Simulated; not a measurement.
# The band structure of ZnCdSeS

ZnCdSeS in the trigonal space group P3m1, a = 4.011 Å and c = 6.722 Å. These bands were calculated with the PBEsol functional (a plane-wave cutoff of 420 eV and 12 × 12 × 6 k-points). Dots are the computed points. Zero is the top of the valence band.

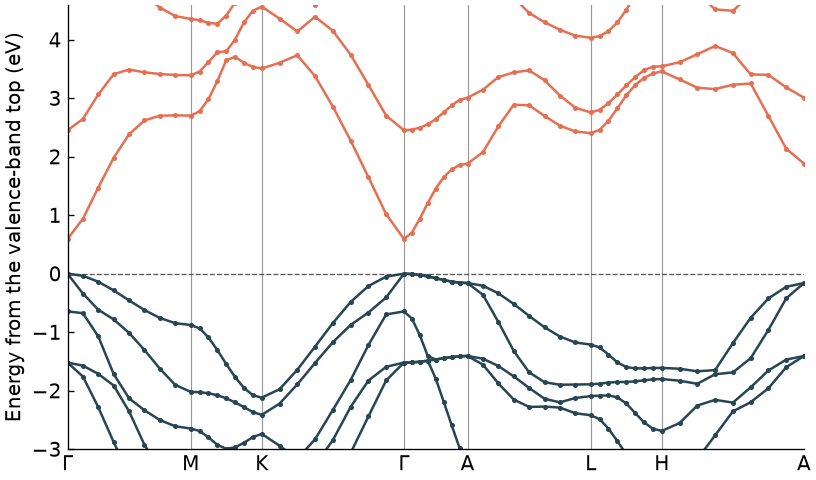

## Exercises

1. Where on the path does the valence band peak?
2. Where is the bottom of the conduction band?
3. Is the gap on this path direct, and how large is it?

## Answers

1. At Γ.
2. At Γ.
3. Direct, 0.59 eV.

Gaps from PBEsol tend to fall short of measured ones, often by a third or more. The run leaves out spin–orbit coupling, which splits some of these bands by up to a few tenths of an eV. The structure is taken as given: this run doesn't tell whether it is the form that the compound takes at room conditions.

What the underlying runs cost (PBEsol, ZnCdSeS, 4 atoms, k-mesh 12×12×6, cutoff 420 eV), all on 2 threads of Intel Xeon 6975P-C (Granite Rapids), shared host:

| run | dense mesh | wall time |
| --- | --- | --- |
| cell relaxation | – | 26 s |
| SCF, dense-mesh levels and bands, from a saved state | 18×18×10 | 22 s |
